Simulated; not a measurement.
## Single-point calculation of CH2GaNS (charge −1)

System: CH2GaNS (GaH2(NCS)), charge −1, multiplicity 2.
Method: UKS LC-wPBE/def2-SVPD.

Some settings of this run were made unusual or wrong on purpose. The geometry comes from this level: PBE0-D4/def2-SVP.

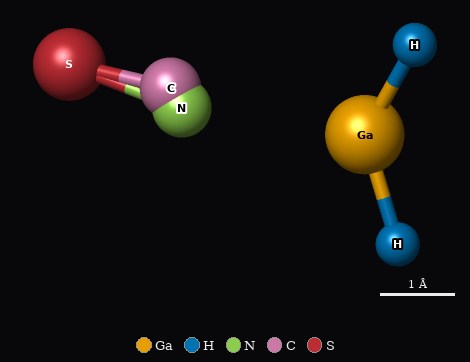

Fig. 1: The structure as given in the input (ball-and-stick view, seen at a tilt). Sticks mark near contacts.

### Input file
```yaml
crystal:
  periodic: [false, false, false]
  atoms:
    - {symbol: Ga, position_ang: [0.681502, 1.182929, 0.000237]}
    - {symbol: H, position_ang: [2.228850, 1.038048, 0.042027]}
    - {symbol: H, position_ang: [-0.214028, 2.453111, -0.039223]}
    - {symbol: N, position_ang: [-0.535050, -1.396849, -0.001495]}
    - {symbol: C, position_ang: [-0.835050, -1.446849, -0.001495]}
    - {symbol: S, position_ang: [-1.620642, -2.817086, 0.001469]}
basis:
  gaussian: {orbitals: def2-SVPD}
total_charge: -1
magnetization: {spin_polarized: true, initial_magnetization: 1}
hamiltonian: {xc: {name: LC-wPBE}}
scf: {lower_state_search: light}
output: {forces: true}
```

Machine: 4 threads of Intel Xeon, 15 GiB of memory available, shared host.

Launch command:
```bash
dft run in.yaml --threads 4 --pin off --events-out ev --progress --plain --max-ram 3916MiB
```

### Output
```
Functional definition: LC-wPBE
  name "LC-wPBE"
  cite "Vydrov & Scuseria, J. Chem. Phys. 125, 234109 (2006) doi:10.1063/1.2409292"
  cite "Heyd & Scuseria, J. Chem. Phys. 120, 7274 (2004) doi:10.1063/1.1668634"
  cite "Ernzerhof & Perdew, J. Chem. Phys. 109, 3313 (1998) doi:10.1063/1.476928"
  cite "Perdew, Burke & Ernzerhof, Phys. Rev. Lett. 77, 3865 (1996) doi:10.1103/PhysRevLett.77.3865"
  parent pbe
  parameter omega = 0.4/bohr
  exchange = pbe_x_sr(omega) + exact_x_lr(omega)
  correlation = pbe_c
1157 factors; their error is unknown
458 factors; integrals over basis functions are off by at most 3.6e-5 eV
mean field evaluation 1: about -65252.9580 eV, gradient 3.0e1 eV
mean field evaluation 2: about -65255.4079 eV, gradient 1.5e1 eV
mean field evaluation 4: about -65256.0140 eV, gradient 1.2e0 eV
mean field evaluation 8: about -65256.0369 eV, gradient 5.5e-2 eV
mean field evaluation 16: about -65256.0324 eV, gradient 8.4e-1 eV
mean field evaluation 32: about -65256.0400 eV, gradient 1.4e-4 eV
mean field -65256.04453520 eV, -2398.1154045331 hartree, gradient 2.9e-5 eV, S^2 1.104223; 5 other end points of the search recorded, 0 dependent functions left out
the calculation of the forces begins
reference -65256.04453521 eV, -2398.1154045333 hartree; 32, 31 occupied and 89, 90 virtual orbitals, 1157 factors
Total energy: -65256.04453521 eV, -2398.1154045333 hartree
Atom 0 at     0.681502     1.182929     0.000237 Å, force    -1.083622    -1.650191     0.028151 eV/Å
Atom 1 at     2.228850     1.038048     0.042027 Å, force     0.700326     0.759526     0.028084 eV/Å
Atom 2 at    -0.214028     2.453111    -0.039223 Å, force     0.396231     1.101819    -0.043944 eV/Å
Atom 3 at    -0.535050    -1.396849    -0.001495 Å, force  3425.988697   581.005857    -0.382307 eV/Å
Atom 4 at    -0.835050    -1.446849    -0.001495 Å, force -3413.676581  -563.634100     0.357754 eV/Å
Atom 5 at    -1.620642    -2.817086     0.001469 Å, force   -12.325051   -17.582910     0.012263 eV/Å
Dipole moment:     0.472817     0.596379    -0.005883 e Å
```

### What the run reported

```tsv
quantity	value
outcome	converged
total energy	−65256.0445 eV
⟨S²⟩	1.104
SCF solution under orbital rotations	stable
largest force (length of the vector)	3474.905 eV/Å
wall time	7 s (CPU time 25 s)
peak memory	0.45 GiB
```

A setting was made wrong on purpose: two atoms are placed far too close. The program still converged, but the numbers can't be taken as results for the intended system. ⟨S²⟩ is 1.10 against 0.75 for a pure state: the solution is spin-contaminated.
